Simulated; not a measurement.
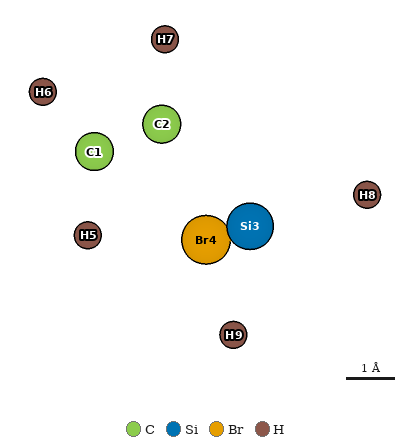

The input geometry (ball-and-stick view, seen at an oblique angle; atoms are numbered from 1 in the order of the input). Sticks are drawn by distance; a stretched bond gets none, so the picture shows separate pieces.

## Single-point calculation, with input and output: C₂H₅BrSi

C₂H₅BrSi, computed with RKS B3LYP/cc-pVTZ-DK.

Some settings of this run were made unusual or wrong on purpose. The geometry was changed on purpose from one at this level: PBE0-D4/def2-TZVP.

### Input file
```yaml
crystal:
  periodic: [false, false, false]
  atoms:
    - {symbol: C, position_ang: [-0.705533, 2.614412, -0.353230]}
    - {symbol: C, position_ang: [0.788662, 0.864806, -0.590625]}
    - {symbol: Si, position_ang: [0.246272, -2.012345, 0.732545]}
    - {symbol: Br, position_ang: [-0.044653, -4.713090, -2.030485]}
    - {symbol: H, position_ang: [-2.318210, 2.419835, 0.611005]}
    - {symbol: H, position_ang: [-0.390461, 4.315681, -1.110543]}
    - {symbol: H, position_ang: [2.373523, 1.142478, -1.585485]}
    - {symbol: H, position_ang: [2.181813, -2.757508, 2.262555]}
    - {symbol: H, position_ang: [-1.977378, -1.954937, 2.034356]}
basis:
  gaussian: {orbitals: cc-pVTZ-DK}
hamiltonian: {xc: {name: B3LYP}}
```

Run on 4 threads of Intel Xeon @ 2.60GHz, 23 GiB of memory available, shared host.

Run as:
```bash
dft run in.yaml --threads 4 --pin off --events-out ev --progress --plain --max-ram 10444MiB
```

### Log
```
Functional definition: B3LYP
  name "B3LYP"
  cite "Stephens, Devlin, Chabalowski & Frisch, J. Phys. Chem. 98, 11623 (1994) doi:10.1021/j100096a001"
  cite "Becke, Phys. Rev. A 38, 3098 (1988) doi:10.1103/PhysRevA.38.3098"
  cite "Lee, Yang & Parr, Phys. Rev. B 37, 785 (1988) doi:10.1103/PhysRevB.37.785"
  cite "Vosko, Wilk & Nusair, Can. J. Phys. 58, 1200 (1980) doi:10.1139/p80-159"
  parameter a0 = 0.2
  parameter ax = 0.72
  parameter ac = 0.81
  exchange = (1 - a0 - ax)*slater_x + ax*b88_x + a0*exact_x
  correlation = (1 - ac)*vwn_rpa_c + ac*lyp_c
1319 factors; their error is unknown
mean field evaluation 1: about -80939.4383 eV, gradient 3.2e1 eV
mean field evaluation 2: about -80586.8107 eV, gradient 2.2e2 eV
mean field evaluation 4: about -80906.6130 eV, gradient 6.6e1 eV
mean field evaluation 8: about -80947.1849 eV, gradient 4.3e-1 eV
mean field evaluation 16: about -80947.4354 eV, gradient 1.6e-5 eV
mean field evaluation 32: about -80894.5833 eV, gradient 8.4e1 eV
mean field evaluation 64: about -80947.0183 eV, gradient 6.7e0 eV
mean field evaluation 96: about -80946.2130 eV, gradient 1.4e1 eV
mean field -80947.43537296 eV, -2974.7633818138 hartree, gradient 9.6e-6 eV, S^2 0.000000; 10 other end points of the search recorded, 0 dependent functions left out
reference -80947.43576692 eV, -2974.7633962917 hartree; 33, 33 occupied and 174, 174 virtual orbitals, 1319 factors
Total energy: -80947.43576692 eV, -2974.7633962917 hartree
Relativity: scalar
```

### What the run reported

| quantity | value |
| --- | --- |
| outcome | converged |
| total energy | −80947.4358 eV |
| SCF solution under orbital rotations | stable |
| wall time | 15 s (CPU time 53 s) |
| peak memory | 0.67 GiB |

This input holds a deliberate fault: the coordinates are scaled as if typed in the wrong unit. The program still converged; that alone doesn't make its numbers results for the intended system.
